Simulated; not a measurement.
## Run report: Sn12O, single-point calculation (part 1 of 2)

- system: Sn12O (slab, 13 atoms in the cell)
- method: DFT PBE, scalar-relativistic, plane waves, PAW, no spin polarisation

The structure derives from an entry of the Crystallography Open Database. It belongs to a series of runs on one base structure; here: O lifted by -0.30 A from its best place. Figures and captions count atoms from 1; the log counts them from 0 in places.

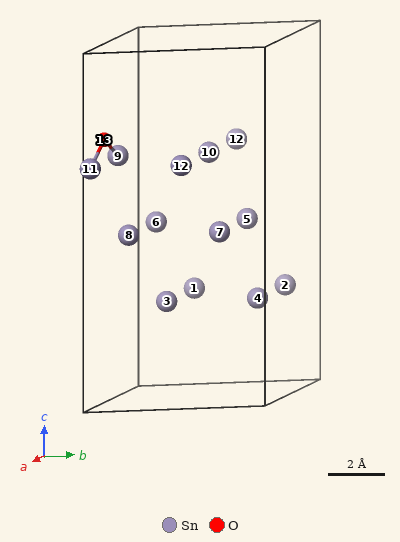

**Figure 1.** The input geometry (ball-and-stick view of the cell of the calculation, with the vacuum cut short, seen slightly off an axis; atoms are numbered from 1 in the order of the input). An atom can appear more than once, as a periodic image.

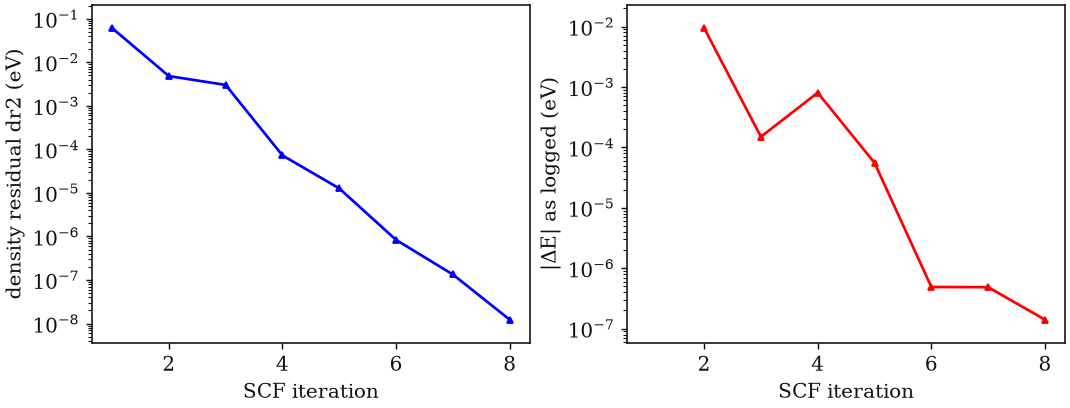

**Figure 2.** Convergence of the self-consistent field: density residual dr2 and size of the energy change against the SCF iteration. The residual falls at every step.

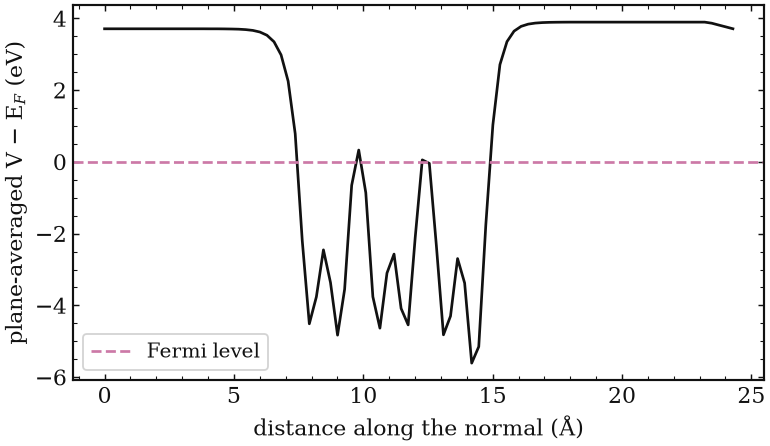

**Figure 3.** Plane average of the electrostatic potential energy of an electron across the cell, from the Fermi level. The vacuum level lies 3.90 eV above the Fermi level on the upper side and 3.71 eV on the lower.

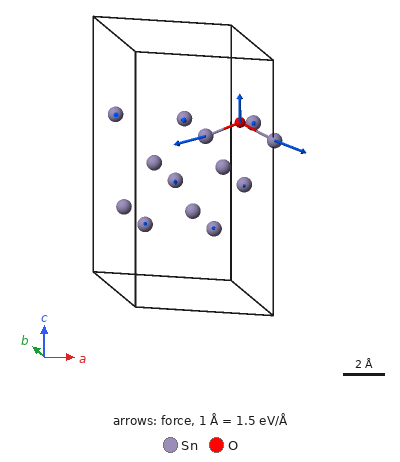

**Figure 4.** Forces on the atoms as blue arrows (ball-and-stick view of the cell of the calculation, with the vacuum cut short, seen slightly off an axis); the smallest are left out. The largest act on Sn9, Sn11 (2.57 eV/Å); O13 (2.26 eV/Å). Atoms are counted from 1 in the order of the input and aren't labelled in the picture. The geometry is not a stationary point of this energy.

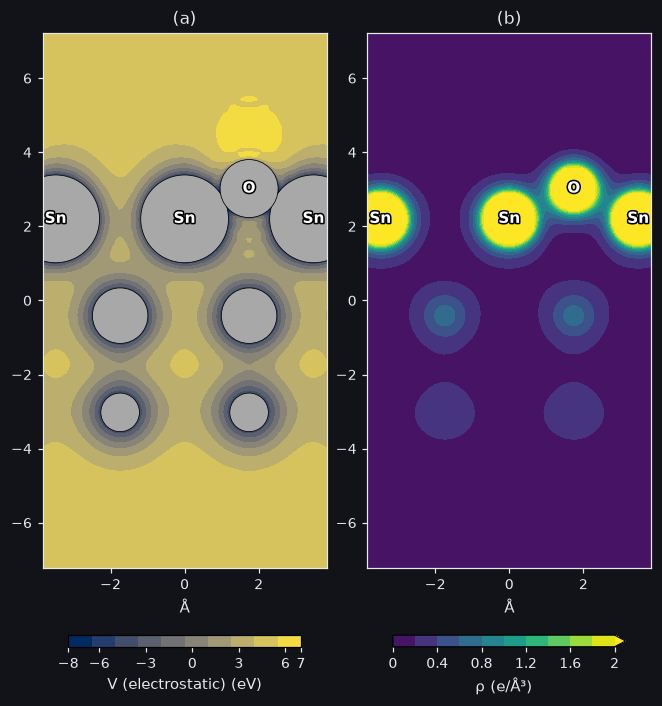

**Figure 5.** (a) electrostatic potential energy of an electron; (b) valence electron density on the (010) plane of the calculation cell, a cut from vacuum to vacuum. Grey discs, where drawn, cover atomic cores. Atoms in the plane: Sn and O. Sn–O (1.92 Å): ρ at the midpoint is about 0.88 e/Å³. The density dies away to nearly zero in the vacuum. In a PAW calculation such maps are meaningful between the atoms, not at the nuclei.

These pictures come from the run below.

## Input file
```yaml
crystal:
  lattice:
    - [6.9621647617, 0.0, 0.0]
    - [-3.4810823808, 5.7835830949, 0.0]
    - [0.0, 0.0, 24.559837203]
  atoms:
    - { symbol: Sn, position: [0.1811359475, 0.3622718951, 0.3460934993] }
    - { symbol: Sn, position: [0.1811359476, 0.8622718951, 0.3460934993] }
    - { symbol: Sn, position: [0.6811359476, 0.3622718951, 0.3460934993] }
    - { symbol: Sn, position: [0.6811359476, 0.8622718951, 0.3460934993] }
    - { symbol: Sn, position: [0.3524382518, 0.7048765036, 0.4523810321] }
    - { symbol: Sn, position: [0.3524382518, 0.2048765036, 0.4523810321] }
    - { symbol: Sn, position: [0.8524382518, 0.7048765036, 0.4523810321] }
    - { symbol: Sn, position: [0.8524382518, 0.2048765036, 0.4523810321] }
    - { symbol: Sn, position: [0.5231142393, 0.0462284786, 0.5588064678] }
    - { symbol: Sn, position: [0.5231142393, 0.5462284786, 0.5588064678] }
    - { symbol: Sn, position: [0.0231142393, 0.0462284786, 0.5588064678] }
    - { symbol: Sn, position: [0.0231142393, 0.5462284786, 0.5588064678] }
    - { symbol: O, position: [0.7731142393, 0.0462284786, 0.5920657636] }
basis:
  ecutwfc: 420
kpoints:
  mp_grid: { grid: [5, 5, 1] }
hamiltonian:
  xc: pbe
scf:
  occupations: { method: gaussian, width: 0.1 }
output:
  forces: true
  stress: true
  eigenvalues: true
  write_density: true
  write_potential: true
  elf: true
  volumetric_format: npy
efield:
  axis: 3
  dipole_correction: true
  ramp_width: 0.04
```

Run as:
```bash
dft run input.yaml --threads 4 --pin off --max-ram 10240MiB --backend cpu --events-out ev --progress --plain --runs-dir out
```

## What the program printed
```
Engine: dft, x86_64-unknown-linux-gnu
Pseudopotentials: kind: paw
Pseudopotential: Sn, paw, valence charge 14, recommended cutoff 420 eV (normal), Sn.paw
Pseudopotential: O, paw, valence charge 6, recommended cutoff 420 eV (normal), O.paw
Functional definition: PBE
  parameter kappa = 0.804
  parameter beta = 0.06672455060314922
  exchange = pbe_x(kappa = kappa, mu = beta*pi^2/3)
  correlation = pbe_c(beta = beta)
Crystal: 13 atoms, lattice volume = 988.933 Å³
Basis set: ecut = 420 eV, 19367 PW (Γ), exchange–correlation on 96×96×360 points (8 copies of the dense FFT grid, shifted against one another)
Bands: 105, of which v1, the nominal top of the filled ones, is band 87 counted from 1 (86 counted from 0)
Symmetry: 2 space group operations
Space group: Cm (ITA 8), of the structure as read, at distance tolerance 1.0e-4 Å
k-points: 9 of 25 (time reversal used)
Non-local potential: Sn, projectors of the file, l = 0: 2, l = 1: 2, l = 2: 2, l = 3: 2
Non-local potential: O, projectors of the file, l = 0: 2, l = 1: 2, l = 2: 1
PAW form: soft (Blöchl's): semilocal exchange-correlation on the pseudo side does not see the compensation charge
PAW one-centre angular grid: Sn, 590 points (default); XC on 64 Gauss nodes
PAW one-centre angular grid: O, 110 points (default); XC on 64 Gauss nodes
Initial density: superposition of atomic densities (neutral atoms: chi_scale 0, normalization atom), corrected by the library's trained network
Initial wavefunctions: pseudopotential atomic-orbital guess
Functional: x = pbe(κ = 0.804, μ = 0.2195149727645171), c = pbe(β = 0.06672455060314922)
```

The PBE single point behind this (13 atoms in its input) took 68 s of wall time on 4 threads of Intel Xeon at 2.5 GHz (Skylake/Cascade Lake), with a peak memory of 2.5 GiB. The host was shared, and the program was a development build.
